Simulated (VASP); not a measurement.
# Pr: crystal structure

Pr in the hexagonal space group P6₃/mmc, a = 3.661 Å and c = 5.959 Å. Cell and atoms were relaxed with revPBE with D3(BJ) dispersion in VASP.

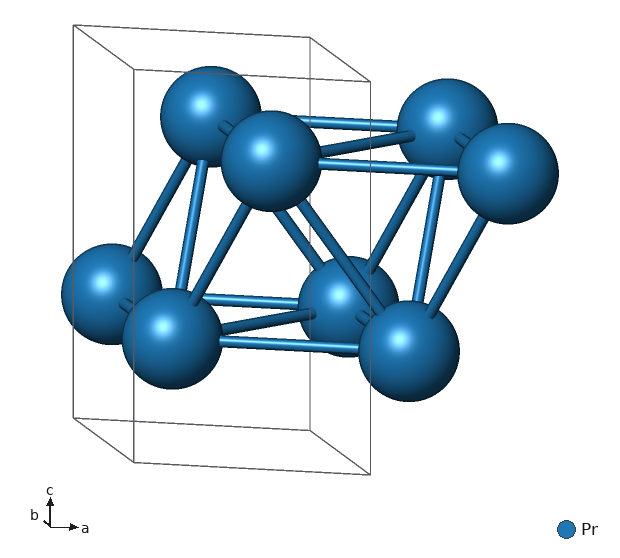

The frame is the conventional cell.

Around each Pr lie twelve Pr, at the corners of an anticuboctahedron, 3.65–3.66 Å away.

With 2 formula units in a cell of 69.2 Å³ the density is 6.77 g/cm³. Whether Pr takes this structure at room conditions isn't tested here.

The underlying crystal structure is not the ambient form of Pr, or its cell was measured under non-ambient conditions.

Measured cost: 95 s on 1 MPI rank of AMD EPYC 7R43 (Zen 3), shared host (VASP, cell relaxation, revPBE+D3(BJ), spin-polarised, Pr, 2 atoms, k-mesh 6×6×4, cutoff 400 eV).
